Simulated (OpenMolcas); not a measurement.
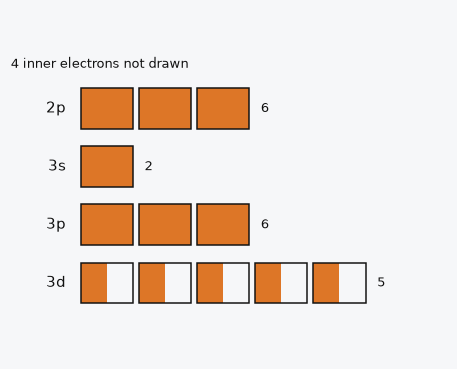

The outer shells of the leading configuration of the lowest level: a box for each of the 2l + 1 orbitals, shaded by the share of the shell that is filled, with the electron count at the right.

**Multiconfigurational calculation for Mn²⁺ (part 1 of 2)**

System: Mn²⁺, among 3 point charges of −2 e at 1.97 Å, trigonal planar (D3h), whose field is part of the energies.
Method: state-averaged CASSCF, active space 5 electrons in the shell 3d, basis ANO-RCC-VDZP, DKH2 scalar Hamiltonian, spin-orbit coupling by RASSI with atomic mean-field integrals (OpenMolcas).

### Results in brief

- outcome: converged
- energy of the lowest spin-free term: −1159.84968 hartree
- energy of the lowest spin-orbit level: −1159.84975 hartree
- largest spread among components of a term: 0.1 cm⁻¹
- hardware: 1 CPU thread, shared host
- wall time: 32 s

### Remarks

Without dynamic correlation the splittings between terms come out too large, often by 20 to 50 %. To bear in mind: point charges lack covalency, field too small at true ligand charges; small active space favours high spin, ground spin may be wrong.

### Input
```
&GATEWAY
Coord
1

Mn 0.0 0.0 0.0
Basis=ANO-RCC-VDZP
Group=NoSym
NoMove
AngMom=0.0 0.0 0.0
AMFI
XField
3 Angstrom 0
1.970000 0.000000 0.000000 -2.000000
-0.985000 1.706070 0.000000 -2.000000
-0.985000 -1.706070 0.000000 -2.000000
&SEWARD
&RASSCF
FileOrb=start.orb
Symmetry=1
Spin=6
nActEl=5 0 0
Inactive=9
Ras2=5
CIRoot=1 1 1
SDav=1
CIMx=300
Iter=120 100
PrWF=0.3
OrbListing=Nothing
MaxOrb=0
>>> COPY $Project.JobIph JOB001
&RASSCF
FileOrb=start.orb
Symmetry=1
Spin=4
nActEl=5 0 0
Inactive=9
Ras2=5
CIRoot=24 24 1
SDav=24
CIMx=300
Iter=120 100
PrWF=0.3
OrbListing=Nothing
MaxOrb=0
>>> COPY $Project.JobIph JOB002
&RASSCF
FileOrb=start.orb
Symmetry=1
Spin=2
nActEl=5 0 0
Inactive=9
Ras2=5
CIRoot=75 75 1
SDav=75
CIMx=300
Iter=120 100
PrWF=0.3
OrbListing=Nothing
MaxOrb=0
>>> COPY $Project.JobIph JOB003
&RASSI
NrOfJobIphs=3 1 24 75
1
1 2 3 4 5 6 7 8 9 10 11 12 13 14 15 16 17 18 19 20 21 22 23 24
1 2 3 4 5 6 7 8 9 10 11 12 13 14 15 16 17 18 19 20 21 22 23 24 25 26 27
28 29 30 31 32 33 34 35 36 37 38 39 40 41 42 43 44 45 46 47 48 49 50 51
52 53 54 55 56 57 58 59 60 61 62 63 64 65 66 67 68 69 70 71 72 73 74 75
IphNames
JOB001
JOB002
JOB003
EJob
SpinOrbit
DIPRint=1.0
SOCoupling=1000.0
Subsets=2
Property=9
'ANGMOM' 1 'ANGMOM' 2 'ANGMOM' 3 'MLTPL  1' 1 'MLTPL  1' 2 'MLTPL  1' 3
'AMFI' 1 'AMFI' 2 'AMFI' 3
SOProperty=3
'ANGMOM' 1 'ANGMOM' 2 'ANGMOM' 3
```

The file start.orb holds starting orbitals from an earlier step. A driver script formed the levels outside the program, from RASSI's spin-orbit matrix and the active-space energies, averaged over the components of each term or state.

Run as:
```bash
OMP_NUM_THREADS=1 MOLCAS_MEM=1689 MOLCAS_PROJECT=a pymolcas a.inp > a.log  # once for each step of the input, in one work folder
```

### Output (extracts)
```
--- SEWARD ---
Basis set label: MN.ANO-RCC...5S4P2D1F.

      Electronic valence basis set:
      ------------------
      Associated Effective Charge  25.000000 au
      Associated Actual Charge     25.000000 au
      Nuclear Model: Point charge

      Shell  nPrim  nBasis  Cartesian Spherical Contaminant
         s      21       5        X
         p      15       4        X
         d      10       2                 X
         f       6       1                 X
                  Relativistic Douglas-Kroll-Hess integrals:
                    - DKH order of Hamiltonian: 2
                    - DKH order of Properties : 0
                  Atomic mean-field integrals
--- RASSCF ---
Wave function specifications:
      -----------------------------

      Number of closed shell electrons          18
      Number of electrons in active shells       5
      Max number of holes in RAS1 space          0
      Max nr of electrons in RAS3 space          0
      Number of inactive orbitals                9
      Number of active orbitals                  5
      Number of secondary orbitals              20
      Spin quantum number                      2.5
      State symmetry                             1
Orbital specifications:
      -----------------------

      Symmetry species                           1
                                                 a
      Frozen orbitals                            0
      Inactive orbitals                          9
      Active orbitals                            5
      RAS1 orbitals                              0
      RAS2 orbitals                              5
      RAS3 orbitals                              0
      Secondary orbitals                        20
      Deleted orbitals                           0
      Number of basis functions                 34
      Number of CSFs                             1
      Number of root(s) required                 1
      Iter CI   SX   CI       RASSCF       Energy    max ROT     max BLB   max BLB  Level Ln srch  Step   QN
          iter iter root      energy       change     param      element    value   shift minimum  type update
 Nr of preliminary CI iterations:   1
      Total energies have been shifted. Add                -1000.00 au
        1   1    8    1  -159.80527350    0.00E+00   8.86E-02   10  23 1  1.25E-01*  0.28   0.00    SX    NO
        2   1    8    1  -159.84070544   -3.54E-02* -5.58E-02    9  22 1  9.98E-02*  0.38   0.00    SX    NO
        3   1    8    1  -159.84731631   -6.61E-03* -1.62E-02    8  21 1 -4.26E-02*  0.31   0.00    SX    NO
        4   1    8    1  -159.84896064   -1.64E-03* -1.73E-02    9  22 1  2.33E-02*  0.34   0.00    SX    NO
        5   1    7    1  -159.84945522   -4.95E-04*  4.75E-03    7  20 1 -1.40E-02*  0.32   0.75    QN   YES
        6   1    7    1  -159.84963924   -1.84E-04*  7.03E-03    7  20 1 -2.73E-03*  0.32   1.41    QN   YES
        7   1    6    1  -159.84968005   -4.08E-05* -2.44E-03   12  25 1 -9.82E-04*  0.32   1.23    QN   YES
        8   1    6    1  -159.84968326   -3.21E-06*  2.67E-04   12  25 1 -2.57E-04*  0.32   1.14    QN   YES
        9   1    5    1  -159.84968338   -1.21E-07* -3.48E-05   12  25 1 -3.88E-05   0.32   1.15    QN   YES
       10   1    4    1  -159.84968339   -5.97E-09  -1.16E-05    8  10 1  7.39E-06   0.32   1.16    QN   YES
      Convergence after 10 iterations
       11   1    4    1  -159.84968339   -2.78E-10  -1.16E-05    7  14 1 -1.74E-06   0.32   1.16    QN   YES
      Natural orbitals and occupation numbers for root  1
      sym 1:   1.000000   1.000000   1.000000   1.000000   1.000000
::    RASSCF root number  1 Total energy:  -1159.84968339
--- RASSCF ---
Wave function specifications:
      -----------------------------

      Number of closed shell electrons          18
      Number of electrons in active shells       5
      Max number of holes in RAS1 space          0
      Max nr of electrons in RAS3 space          0
      Number of inactive orbitals                9
      Number of active orbitals                  5
      Number of secondary orbitals              20
      Spin quantum number                      1.5
      State symmetry                             1
Orbital specifications:
      -----------------------

      Symmetry species                           1
                                                 a
      Frozen orbitals                            0
      Inactive orbitals                          9
      Active orbitals                            5
      RAS1 orbitals                              0
      RAS2 orbitals                              5
      RAS3 orbitals                              0
      Secondary orbitals                        20
      Deleted orbitals                           0
      Number of basis functions                 34
      Number of CSFs                            24
      Number of root(s) required                24
      Iter CI   SX   CI       RASSCF       Energy    max ROT     max BLB   max BLB  Level Ln srch  Step   QN
          iter iter root      energy       change     param      element    value   shift minimum  type update
 Nr of preliminary CI iterations:   1
      Total energies have been shifted. Add                -1000.00 au
        1   1    7    0  -159.66723160    0.00E+00  -1.71E-02   14  27 1 -2.53E-02*  0.31   0.00    SX    NO
        2   1    8    0  -159.66864018   -1.41E-03* -5.83E-03    7  22 1 -2.75E-02*  0.28   0.00    SX    NO
        3   1    7    0  -159.66887896   -2.39E-04* -4.48E-03    7  22 1  9.81E-03*  0.30   0.00    SX    NO
        4   1    7    0  -159.66895055   -7.16E-05*  2.40E-03    9  21 1 -7.71E-03*  0.29   0.00    SX    NO
        5   1    7    0  -159.66897495   -2.44E-05* -9.45E-04    7  22 1  4.21E-03*  0.29   0.62    QN   YES
        6   1    5    0  -159.66898909   -1.41E-05* -2.12E-04   12  15 1 -1.15E-04*  0.29   1.01    QN   YES
        7   1    5    0  -159.66898916   -6.65E-08* -1.77E-04   12  15 1 -5.72E-05   0.29   1.83    LS   YES
        8   1    4    0  -159.66898918   -1.74E-08* -3.08E-05   10  23 1  3.55E-05   0.29   1.00    QN   YES
        9   1    4    0  -159.66898918   -4.04E-09  -1.64E-05    7  19 1 -7.97E-06   0.29   1.31    QN   YES
      Convergence after  9 iterations
       10   1    4    0  -159.66898918   -4.54E-10  -1.64E-05    7  22 1  3.06E-06   0.29   1.31    QN   YES
      Natural orbitals and occupation numbers for root  1
      sym 1:   0.283163   1.000000   1.716843   1.000000   0.999994
      Natural orbitals and occupation numbers for root  2
      sym 1:   1.000000   1.000000   1.716840   1.000000   0.283160
      Natural orbitals and occupation numbers for root  3
      sym 1:   0.667042   1.332958   0.667042   1.332958   1.000000
::    RASSCF root number  1 Total energy:  -1159.72826623
::    RASSCF root number  2 Total energy:  -1159.72826623
::    RASSCF root number  3 Total energy:  -1159.72255488
::    RASSCF root number  4 Total energy:  -1159.72227016
::    RASSCF root number  5 Total energy:  -1159.71428750
::    RASSCF root number  6 Total energy:  -1159.71428750
::    RASSCF root number  7 Total energy:  -1159.71228889
::    RASSCF root number  8 Total energy:  -1159.71228889
::    RASSCF root number  9 Total energy:  -1159.71016159
::    RASSCF root number 10 Total energy:  -1159.70537127
::    RASSCF root number 11 Total energy:  -1159.70537127
::    RASSCF root number 12 Total energy:  -1159.68675266
::    RASSCF root number 13 Total energy:  -1159.68675266
::    RASSCF root number 14 Total energy:  -1159.68294775
::    RASSCF root number 15 Total energy:  -1159.67374951
::    RASSCF root number 16 Total energy:  -1159.65575925
::    RASSCF root number 17 Total energy:  -1159.65575925
::    RASSCF root number 18 Total energy:  -1159.61000253
::    RASSCF root number 19 Total energy:  -1159.59499022
::    RASSCF root number 20 Total energy:  -1159.59499022
::    RASSCF root number 21 Total energy:  -1159.59155509
::    RASSCF root number 22 Total energy:  -1159.59146132
::    RASSCF root number 23 Total energy:  -1159.57780275
::    RASSCF root number 24 Total energy:  -1159.57780275
--- RASSCF ---
Wave function specifications:
      -----------------------------

      Number of closed shell electrons          18
      Number of electrons in active shells       5
      Max number of holes in RAS1 space          0
      Max nr of electrons in RAS3 space          0
      Number of inactive orbitals                9
      Number of active orbitals                  5
      Number of secondary orbitals              20
      Spin quantum number                      0.5
      State symmetry                             1
Orbital specifications:
      -----------------------

      Symmetry species                           1
                                                 a
      Frozen orbitals                            0
      Inactive orbitals                          9
      Active orbitals                            5
      RAS1 orbitals                              0
      RAS2 orbitals                              5
      RAS3 orbitals                              0
      Secondary orbitals                        20
      Deleted orbitals                           0
      Number of basis functions                 34
      Number of CSFs                            75
      Number of root(s) required                75
      Iter CI   SX   CI       RASSCF       Energy    max ROT     max BLB   max BLB  Level Ln srch  Step   QN
          iter iter root      energy       change     param      element    value   shift minimum  type update
 Nr of preliminary CI iterations:   1
      Total energies have been shifted. Add                -1000.00 au
        1   1    7    0  -159.56162346    0.00E+00  -1.01E-02   10  23 1 -1.49E-02*  0.28   0.00    SX    NO
        2   1    7    0  -159.56211203   -4.89E-04* -2.97E-03    7  22 1 -1.69E-02*  0.26   0.00    SX    NO
        3   1    7    0  -159.56220110   -8.91E-05* -2.69E-03    7  22 1  6.73E-03*  0.27   0.00    SX    NO
        4   1    7    0  -159.56223094   -2.98E-05*  1.47E-03    7  22 1 -5.30E-03*  0.27   0.00    SX    NO
        5   1    7    0  -159.56224234   -1.14E-05* -6.11E-04    7  22 1  3.12E-03*  0.27   0.61    QN   YES
        6   1    5    0  -159.56225012   -7.78E-06* -8.01E-05   12  15 1 -4.36E-05   0.27   1.01    QN   YES
        7   1    5    0  -159.56225014   -1.95E-08* -7.07E-05    9  21 1 -2.11E-05   0.27   1.76    QN   YES
        8   1    4    0  -159.56225014   -5.27E-09  -4.96E-06    7  19 1 -3.58E-06   0.27   1.03    QN   YES
      Convergence after  8 iterations
        9   1    4    0  -159.56225014   -8.62E-11  -4.96E-06    7  19 1 -1.44E-06   0.27   1.03    QN   YES
      Natural orbitals and occupation numbers for root  1
      sym 1:   0.745172   0.999177   1.509652   1.000823   0.745177
      Natural orbitals and occupation numbers for root  2
      sym 1:   0.745177   1.000823   1.509652   0.999177   0.745172
      Natural orbitals and occupation numbers for root  3
      sym 1:   0.728346   1.186543   1.170222   1.186543   0.728346
::    RASSCF root number  1 Total energy:  -1159.65938829
::    RASSCF root number  2 Total energy:  -1159.65938829
::    RASSCF root number  3 Total energy:  -1159.65751367
::    RASSCF root number  4 Total energy:  -1159.65705197
::    RASSCF root number  5 Total energy:  -1159.65703317
::    RASSCF root number  6 Total energy:  -1159.65691523
::    RASSCF root number  7 Total energy:  -1159.65691523
::    RASSCF root number  8 Total energy:  -1159.65539904
::    RASSCF root number  9 Total energy:  -1159.65539904
::    RASSCF root number 10 Total energy:  -1159.65261902
::    RASSCF root number 11 Total energy:  -1159.65261902
::    RASSCF root number 12 Total energy:  -1159.64678887
::    RASSCF root number 13 Total energy:  -1159.64678856
::    RASSCF root number 14 Total energy:  -1159.63994959
::    RASSCF root number 15 Total energy:  -1159.63994959
::    RASSCF root number 16 Total energy:  -1159.63928128
::    RASSCF root number 17 Total energy:  -1159.63867101
::    RASSCF root number 18 Total energy:  -1159.63867101
::    RASSCF root number 19 Total energy:  -1159.63597611
::    RASSCF root number 20 Total energy:  -1159.63576383
::    RASSCF root number 21 Total energy:  -1159.62971252
::    RASSCF root number 22 Total energy:  -1159.62971252
::    RASSCF root number 23 Total energy:  -1159.62889595
::    RASSCF root number 24 Total energy:  -1159.62889595
::    RASSCF root number 25 Total energy:  -1159.62869412
::    RASSCF root number 26 Total energy:  -1159.62817162
::    RASSCF root number 27 Total energy:  -1159.62817162
::    RASSCF root number 28 Total energy:  -1159.62594202
::    RASSCF root number 29 Total energy:  -1159.62586940
::    RASSCF root number 30 Total energy:  -1159.61342350
```

(Continued in part 2.)
